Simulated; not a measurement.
**Molecular dynamics, with input and output: Si₂NH₇O (part 1 of 2)**

Si₂NH₇O, SMILES O[SiH2]N[SiH3], computed with RKS revPBE/def2-SVP.

The geometry comes from this level: PBE0-D4/def2-TZVP.

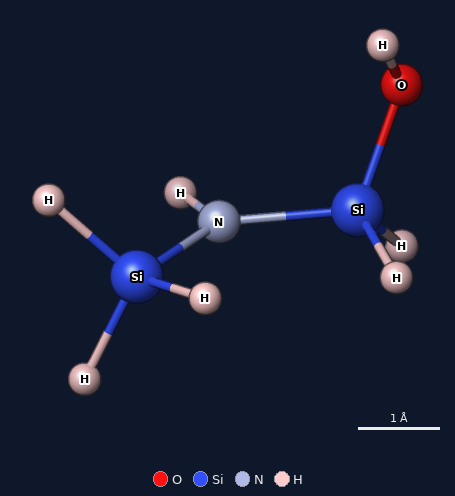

Figure 1. The starting structure (ball-and-stick view, seen at a tilt).

Input
```yaml
crystal:
  periodic: [false, false, false]
  atoms:
    - {symbol: O, position_ang: [-1.209971, 2.153174, -0.375617]}
    - {symbol: Si, position_ang: [-0.478116, 0.818150, -0.999653]}
    - {symbol: N, position_ang: [-0.459450, -0.533040, 0.063470]}
    - {symbol: Si, position_ang: [0.882044, -1.264519, 0.869123]}
    - {symbol: H, position_ang: [-0.836891, 2.530539, 0.422404]}
    - {symbol: H, position_ang: [-1.284256, 0.527867, -2.206530]}
    - {symbol: H, position_ang: [0.946546, 1.084218, -1.324270]}
    - {symbol: H, position_ang: [-1.359124, -0.962033, 0.236700]}
    - {symbol: H, position_ang: [1.194408, -2.621128, 0.341795]}
    - {symbol: H, position_ang: [2.058124, -0.382291, 0.666840]}
    - {symbol: H, position_ang: [0.611989, -1.408037, 2.326236]}
basis:
  gaussian: {orbitals: def2-SVP}
hamiltonian: {xc: {name: revPBE}}
md: {timestep: 1 fs, n_steps: 50, ensemble: nvt_nose_hoover, temperature: 500, initial_velocities: maxwell_boltzmann, seed: 97}
```

Command:
```bash
dft run in.yaml --threads 4 --pin off --events-out ev --progress --plain --max-ram 10444MiB
```

The program's output
```
Functional definition: revPBE
  name "revPBE"
  cite "Zhang & Yang, Phys. Rev. Lett. 80, 890 (1998) doi:10.1103/PhysRevLett.80.890"
  cite "Perdew, Burke & Ernzerhof, Phys. Rev. Lett. 77, 3865 (1996) doi:10.1103/PhysRevLett.77.3865"
  parameter kappa = 1.245
  parameter beta = 0.06672455060314922
  exchange = pbe_x(kappa = kappa, mu = beta*pi^2/3)
  correlation = pbe_c(beta = beta)
1113 factors; their error is unknown
mean field evaluation 1: about -19384.9470 eV, gradient 7.6e1 eV
mean field evaluation 2: about -19347.7331 eV, gradient 1.5e2 eV
mean field evaluation 4: about -19396.0097 eV, gradient 3.9e0 eV
mean field evaluation 8: about -19395.9780 eV, gradient 1.6e-1 eV
mean field -19395.97805860 eV, -712.7890465873 hartree, gradient 5.3e-5 eV, S^2 0.000000; 0 other end points of the search recorded, 0 dependent functions left out
the calculation of the forces begins
reference -19395.97810764 eV, -712.7890483895 hartree; 25, 25 occupied and 74, 74 virtual orbitals, 1113 factors
md step     0: t =     0.00 fs  T =   500.0 K  F+E_penalty+E_count = -19395.97805860 eV  E_kin = 0.581670 eV  conserved = -19395.39638860 eV  (25 SCF iters)
these checks for a lower state are left out or cut short: starts, cluster_reference, orbital_swaps, neighbouring_geometries, increment
1113 factors; their error is unknown
mean field evaluation 16: about -19395.9039 eV, gradient 3.2e0 eV
mean field -19395.85362385 eV, -712.7844736946 hartree, gradient 1.7e-5 eV, S^2 0.000000; 0 other end points of the search recorded, 0 dependent functions left out
the calculation of the forces begins
reference -19395.85367272 eV, -712.7844754906 hartree; 25, 25 occupied and 74, 74 virtual orbitals, 1113 factors
md step     1: t =     1.00 fs  T =   402.9 K  F+E_penalty+E_count = -19395.85362385 eV  E_kin = 0.468713 eV  conserved = -19395.38491265 eV  (29 SCF iters)
[... from here on the SCF iterations and repeated set-up lines of each step are left out, up to the last step ...]
md step     2: t =     2.00 fs  T =   318.6 K  F+E_penalty+E_count = -19395.74967173 eV  E_kin = 0.370613 eV  conserved = -19395.37907883 eV  (29 SCF iters)
md step     3: t =     3.00 fs  T =   309.7 K  F+E_penalty+E_count = -19395.74759791 eV  E_kin = 0.360315 eV  conserved = -19395.38734306 eV  (29 SCF iters)
md step     4: t =     4.00 fs  T =   305.3 K  F+E_penalty+E_count = -19395.74322398 eV  E_kin = 0.355185 eV  conserved = -19395.38816678 eV  (29 SCF iters)
md step     5: t =     5.00 fs  T =   281.2 K  F+E_penalty+E_count = -19395.71185180 eV  E_kin = 0.327112 eV  conserved = -19395.38495797 eV  (29 SCF iters)
md step     6: t =     6.00 fs  T =   268.8 K  F+E_penalty+E_count = -19395.69635418 eV  E_kin = 0.312711 eV  conserved = -19395.38397429 eV  (29 SCF iters)
md step     7: t =     7.00 fs  T =   276.8 K  F+E_penalty+E_count = -19395.70854623 eV  E_kin = 0.322052 eV  conserved = -19395.38696715 eV  (28 SCF iters)
md step     8: t =     8.00 fs  T =   264.0 K  F+E_penalty+E_count = -19395.69839601 eV  E_kin = 0.307068 eV  conserved = -19395.39196942 eV  (29 SCF iters)
md step     9: t =     9.00 fs  T =   183.7 K  F+E_penalty+E_count = -19395.60064568 eV  E_kin = 0.213651 eV  conserved = -19395.38780016 eV  (29 SCF iters)
md step    10: t =    10.00 fs  T =   100.9 K  F+E_penalty+E_count = -19395.49219482 eV  E_kin = 0.117431 eV  conserved = -19395.37569297 eV  (29 SCF iters)
md step    11: t =    11.00 fs  T =   127.9 K  F+E_penalty+E_count = -19395.53053093 eV  E_kin = 0.148758 eV  conserved = -19395.38282531 eV  (30 SCF iters)
md step    12: t =    12.00 fs  T =   207.0 K  F+E_penalty+E_count = -19395.62953093 eV  E_kin = 0.240865 eV  conserved = -19395.38992715 eV  (29 SCF iters)
md step    13: t =    13.00 fs  T =   252.0 K  F+E_penalty+E_count = -19395.67789886 eV  E_kin = 0.293149 eV  conserved = -19395.38632788 eV  (29 SCF iters)
md step    14: t =    14.00 fs  T =   285.2 K  F+E_penalty+E_count = -19395.71327718 eV  E_kin = 0.331821 eV  conserved = -19395.38343641 eV  (29 SCF iters)
md step    15: t =    15.00 fs  T =   340.4 K  F+E_penalty+E_count = -19395.77896987 eV  E_kin = 0.395963 eV  conserved = -19395.38548707 eV  (29 SCF iters)
md step    16: t =    16.00 fs  T =   394.0 K  F+E_penalty+E_count = -19395.84606992 eV  E_kin = 0.458378 eV  conserved = -19395.39078700 eV  (29 SCF iters)
md step    17: t =    17.00 fs  T =   388.2 K  F+E_penalty+E_count = -19395.83986578 eV  E_kin = 0.451616 eV  conserved = -19395.39202056 eV  (27 SCF iters)
md step    18: t =    18.00 fs  T =   327.1 K  F+E_penalty+E_count = -19395.75736512 eV  E_kin = 0.380578 eV  conserved = -19395.38119686 eV  (29 SCF iters)
md step    19: t =    19.00 fs  T =   323.9 K  F+E_penalty+E_count = -19395.74991657 eV  E_kin = 0.376840 eV  conserved = -19395.37809403 eV  (28 SCF iters)
md step    20: t =    20.00 fs  T =   405.6 K  F+E_penalty+E_count = -19395.85637346 eV  E_kin = 0.471883 eV  conserved = -19395.39021810 eV  (28 SCF iters)
md step    21: t =    21.00 fs  T =   454.7 K  F+E_penalty+E_count = -19395.91536846 eV  E_kin = 0.528950 eV  conserved = -19395.39300588 eV  (28 SCF iters)
md step    22: t =    22.00 fs  T =   421.5 K  F+E_penalty+E_count = -19395.87118373 eV  E_kin = 0.490360 eV  conserved = -19395.38829834 eV  (29 SCF iters)
md step    23: t =    23.00 fs  T =   353.3 K  F+E_penalty+E_count = -19395.78666543 eV  E_kin = 0.411029 eV  conserved = -19395.38391312 eV  (29 SCF iters)
md step    24: t =    24.00 fs  T =   303.0 K  F+E_penalty+E_count = -19395.72680560 eV  E_kin = 0.352492 eV  conserved = -19395.38329227 eV  (29 SCF iters)
md step    25: t =    25.00 fs  T =   276.6 K  F+E_penalty+E_count = -19395.69904084 eV  E_kin = 0.321825 eV  conserved = -19395.38684166 eV  (28 SCF iters)
md step    26: t =    26.00 fs  T =   236.1 K  F+E_penalty+E_count = -19395.65295961 eV  E_kin = 0.274679 eV  conserved = -19395.38850815 eV  (29 SCF iters)
md step    27: t =    27.00 fs  T =   177.2 K  F+E_penalty+E_count = -19395.57630409 eV  E_kin = 0.206163 eV  conserved = -19395.38087884 eV  (29 SCF iters)
md step    28: t =    28.00 fs  T =   176.7 K  F+E_penalty+E_count = -19395.57379622 eV  E_kin = 0.205534 eV  conserved = -19395.37946543 eV  (28 SCF iters)
md step    29: t =    29.00 fs  T =   245.8 K  F+E_penalty+E_count = -19395.66268659 eV  E_kin = 0.285955 eV  conserved = -19395.38852333 eV  (28 SCF iters)
md step    30: t =    30.00 fs  T =   294.0 K  F+E_penalty+E_count = -19395.71988332 eV  E_kin = 0.342028 eV  conserved = -19395.39043302 eV  (29 SCF iters)
md step    31: t =    31.00 fs  T =   284.2 K  F+E_penalty+E_count = -19395.70473252 eV  E_kin = 0.330656 eV  conserved = -19395.38752575 eV  (29 SCF iters)
md step    32: t =    32.00 fs  T =   248.8 K  F+E_penalty+E_count = -19395.65907987 eV  E_kin = 0.289391 eV  conserved = -19395.38397079 eV  (28 SCF iters)
md step    33: t =    33.00 fs  T =   235.2 K  F+E_penalty+E_count = -19395.64016307 eV  E_kin = 0.273562 eV  conserved = -19395.38167009 eV  (29 SCF iters)
md step    34: t =    34.00 fs  T =   269.4 K  F+E_penalty+E_count = -19395.68125431 eV  E_kin = 0.313374 eV  conserved = -19395.38380183 eV  (29 SCF iters)
md step    35: t =    35.00 fs  T =   327.0 K  F+E_penalty+E_count = -19395.75132814 eV  E_kin = 0.380360 eV  conserved = -19395.38793366 eV  (28 SCF iters)
md step    36: t =    36.00 fs  T =   373.4 K  F+E_penalty+E_count = -19395.80126396 eV  E_kin = 0.434394 eV  conserved = -19395.38509243 eV  (27 SCF iters)
md step    37: t =    37.00 fs  T =   428.8 K  F+E_penalty+E_count = -19395.86476556 eV  E_kin = 0.498874 eV  conserved = -19395.38558146 eV  (29 SCF iters)
md step    38: t =    38.00 fs  T =   475.8 K  F+E_penalty+E_count = -19395.92513149 eV  E_kin = 0.553498 eV  conserved = -19395.39299799 eV  (28 SCF iters)
md step    39: t =    39.00 fs  T =   444.3 K  F+E_penalty+E_count = -19395.88407489 eV  E_kin = 0.516822 eV  conserved = -19395.39033309 eV  (29 SCF iters)
md step    40: t =    40.00 fs  T =   352.8 K  F+E_penalty+E_count = -19395.76946667 eV  E_kin = 0.410476 eV  conserved = -19395.38357342 eV  (29 SCF iters)
md step    41: t =    41.00 fs  T =   279.8 K  F+E_penalty+E_count = -19395.67991643 eV  E_kin = 0.325514 eV  conserved = -19395.38020148 eV  (29 SCF iters)
md step    42: t =    42.00 fs  T =   270.3 K  F+E_penalty+E_count = -19395.66897698 eV  E_kin = 0.314442 eV  conserved = -19395.38142416 eV  (29 SCF iters)
md step    43: t =    43.00 fs  T =   306.8 K  F+E_penalty+E_count = -19395.71574291 eV  E_kin = 0.356919 eV  conserved = -19395.38689043 eV  (28 SCF iters)
md step    44: t =    44.00 fs  T =   326.2 K  F+E_penalty+E_count = -19395.73988656 eV  E_kin = 0.379538 eV  conserved = -19395.38973860 eV  (29 SCF iters)
md step    45: t =    45.00 fs  T =   310.8 K  F+E_penalty+E_count = -19395.71280286 eV  E_kin = 0.361540 eV  conserved = -19395.38201650 eV  (29 SCF iters)
md step    46: t =    46.00 fs  T =   326.5 K  F+E_penalty+E_count = -19395.73247812 eV  E_kin = 0.379852 eV  conserved = -19395.38477494 eV  (28 SCF iters)
md step    47: t =    47.00 fs  T =   345.2 K  F+E_penalty+E_count = -19395.76200932 eV  E_kin = 0.401544 eV  conserved = -19395.39411719 eV  (28 SCF iters)
md step    48: t =    48.00 fs  T =   281.0 K  F+E_penalty+E_count = -19395.68002328 eV  E_kin = 0.326942 eV  conserved = -19395.38816303 eV  (28 SCF iters)
md step    49: t =    49.00 fs  T =   187.7 K  F+E_penalty+E_count = -19395.56108349 eV  E_kin = 0.218335 eV  conserved = -19395.37892753 eV  (29 SCF iters)
these checks for a lower state are left out or cut short: starts, cluster_reference, orbital_swaps, neighbouring_geometries, increment
1113 factors; their error is unknown
mean field -19395.54087910 eV, -712.7729805370 hartree, gradient 2.0e-5 eV, S^2 0.000000; 0 other end points of the search recorded, 0 dependent functions left out
the calculation of the forces begins
reference -19395.54092995 eV, -712.7729824057 hartree; 25, 25 occupied and 74, 74 virtual orbitals, 1113 factors
1113 factors; their error is unknown
mean field evaluation 416: about -19395.5409 eV, gradient 2.0e-3 eV
mean field -19395.54087910 eV, -712.7729805370 hartree, gradient 2.0e-5 eV, S^2 0.000000; 1 other end points of the search recorded, 0 dependent functions left out
the calculation of the forces begins
reference -19395.54092995 eV, -712.7729824057 hartree; 25, 25 occupied and 74, 74 virtual orbitals, 1113 factors
md step    50: t =    50.00 fs  T =   172.3 K  F+E_penalty+E_count = -19395.54087910 eV  E_kin = 0.200405 eV  conserved = -19395.37752432 eV  (28 SCF iters)
```

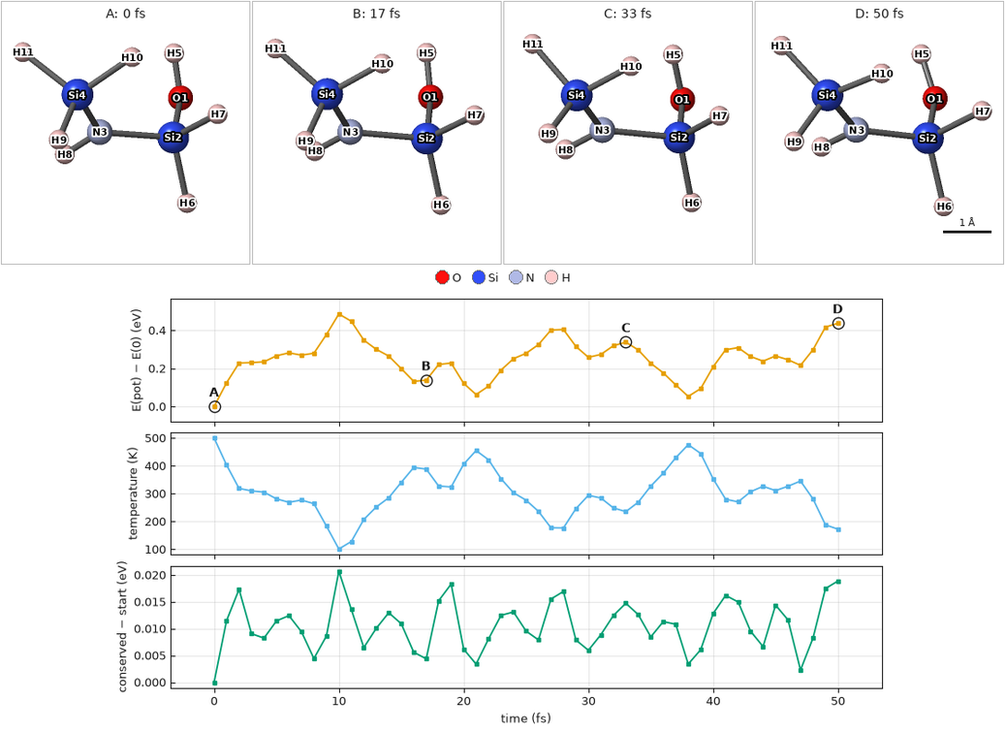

Figure 2. Frames of the molecular dynamics (ball-and-stick, seen at a tilt) above the curves, on which the letters mark them. The trajectory kept here has 51 frames over 50 fs. The temperature starts at 500 K, ranges from 101 to 500 K and averages 294 K over the second half. The potential energy ends 0.437 eV above its first value. The conserved quantity stays within 0.021 eV. After an unweighted best fit of the last frame on the first, the root-mean-square displacement is 0.28 Å, and H10 has moved furthest (0.48 Å).

```
Total energy: -19395.54092995 eV, -712.7729824057 hartree
Atom 0 at    -1.277432     2.201726    -0.396655 Å, force    -0.724782     1.063581     1.682884 eV/Å
Atom 1 at    -0.495384     0.847227    -1.024414 Å, force     1.185899     1.701264    -0.394213 eV/Å
Atom 2 at    -0.381739    -0.482964     0.054342 Å, force     0.466564    -0.471023     0.505579 eV/Å
Atom 3 at     0.915608    -1.352687     0.908489 Å, force    -1.189780     1.913508    -0.192994 eV/Å
Atom 4 at    -1.242051     2.660843     0.523736 Å, force     0.247452    -1.521550    -2.225222 eV/Å
Atom 5 at    -1.165793     0.456129    -2.318178 Å, force    -0.283686     0.156510     0.261776 eV/Å
Atom 6 at     0.903672     1.395300    -1.403178 Å, force    -0.327631    -0.664155     0.172514 eV/Å
Atom 7 at    -1.311337    -0.806871     0.310843 Å, force    -0.427988    -0.333028     0.145643 eV/Å
Atom 8 at     0.801744    -2.707988     0.592332 Å, force     0.019443    -2.364587    -0.528001 eV/Å
Atom 9 at     2.171897    -0.793615     0.450119 Å, force     0.918558     0.366537    -0.172425 eV/Å
Atom 10 at     0.709524    -1.254729     2.361332 Å, force     0.115949     0.152943     0.744459 eV/Å
Dipole moment:    -0.062904    -0.137504     0.404964 e Å
```

Trajectory as extended XYZ (Å, eV, eV/Å), 19 of the 51 frames kept, from step=0 to step=50
```
11
Properties=species:S:1:pos:R:3:forces:R:3 step=0 time_fs=0.0 energy=-19395.97806 temperature=500.0
O    -1.2100    2.1532   -0.3756   -0.9194   0.8046  -0.1230
Si   -0.4781    0.8182   -0.9997    0.3612  -0.1209  -0.7085
N    -0.4595   -0.5330    0.0635   -0.0667  -0.1205   0.0587
Si    0.8820   -1.2645    0.8691    0.3739  -0.2716   0.2561
H    -0.8369    2.5305    0.4224    0.2885   0.2773   0.5888
H    -1.2843    0.5279   -2.2065   -0.1868  -0.0772  -0.3019
H     0.9465    1.0842   -1.3243    0.3670   0.0271  -0.1259
H    -1.3591   -0.9620    0.2367   -0.5990  -0.2940   0.1068
H     1.1944   -2.6211    0.3418    0.1164  -0.3576  -0.1023
H     2.0581   -0.3823    0.6668    0.2976   0.1831  -0.0249
H     0.6120   -1.4080    2.3262   -0.0326  -0.0502   0.3760
11
Properties=species:S:1:pos:R:3:forces:R:3 step=3 time_fs=3.0 energy=-19395.74760 temperature=309.7
O    -1.2057    2.1494   -0.3659   -1.2624   0.4010  -0.8684
Si   -0.4806    0.8163   -1.0050    1.1508   0.4036  -0.8523
N    -0.4643   -0.5263    0.0591    0.0345  -0.3155   0.3425
Si    0.8922   -1.2719    0.8781   -1.2771   1.0354   0.0595
H    -0.9324    2.6113    0.4148    0.5334   0.3791   0.9593
H    -1.2337    0.4944   -2.2545   -0.2009   0.0774  -0.0237
H     0.9745    1.1632   -1.3719   -0.3921  -0.2970   0.1511
H    -1.3820   -0.9241    0.2472   -0.3195  -0.2262   0.0681
H     1.0877   -2.5452    0.3167    0.5628  -2.0517  -0.6459
H     2.0019   -0.4012    0.6129    1.1724   0.6943  -0.0785
H     0.5996   -1.4030    2.3049   -0.0019  -0.1004   0.8883
11
Properties=species:S:1:pos:R:3:forces:R:3 step=6 time_fs=6.0 energy=-19395.69635 temperature=268.8
O    -1.2081    2.1487   -0.3598   -0.5332   2.1521   1.7914
Si   -0.4796    0.8156   -1.0130    1.1940   0.7744  -0.9519
N    -0.4693   -0.5217    0.0569   -0.7597  -0.8566   0.7778
Si    0.8989   -1.2768    0.8871   -0.9177   0.1700  -0.5950
H    -0.9836    2.7098    0.4722   -0.2230  -1.6972  -2.0437
H    -1.2000    0.4676   -2.3037   -0.1296   0.2219   0.3642
H     0.9729    1.2176   -1.4076   -0.5467  -0.4761   0.2726
H    -1.4262   -0.9034    0.2621    0.8964   0.2150  -0.1687
H     1.0251   -2.6190    0.2474    0.4325  -0.3955   0.2144
H     2.0338   -0.3700    0.5548    0.3514  -0.0595   0.1994
H     0.5887   -1.4059    2.3507    0.2357  -0.0487   0.1396
```

Time and hardware: the run behind this (11 atoms in its input) took 31 s of wall time on 4 threads of Intel Xeon Platinum 8488C. The host was shared with other jobs. The program was a development build.
